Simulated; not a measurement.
# AgCl: crystal structure

AgCl, cubic, space group Pm3̄m (No. 221), with a = 3.277 Å. The picture shows the structure after relaxing cell and atoms with LDA.

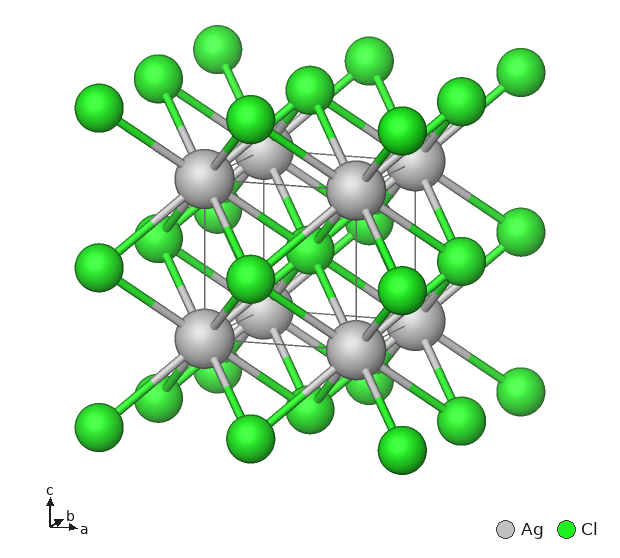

Thin lines mark the conventional cell. Atoms beyond the cell are drawn where they complete the neighbours of those inside.

## Questions

1. How many Cl atoms surround each Ag, and how are they arranged?
2. And seen from Cl: to which atoms is it bound?
3. Which formula do these two numbers give?

## Answers

1. Eight Cl, at the corners of a regular cube, 2.84 Å away.
2. To eight Ag.
3. Each Ag has 8 bonds to Cl and each Cl has 8 to Ag, so there is 8/8 = 1 Cl for each Ag: AgCl.

This is not the usual form of AgCl, which has the space group Fm3̄m.

Cost of the run (cell relaxation, LDA, AgCl, 2 atoms, k-mesh 10×10×10, cutoff 420 eV): 4.8 s of wall time on 2 threads of Arm Neoverse V2, shared host.
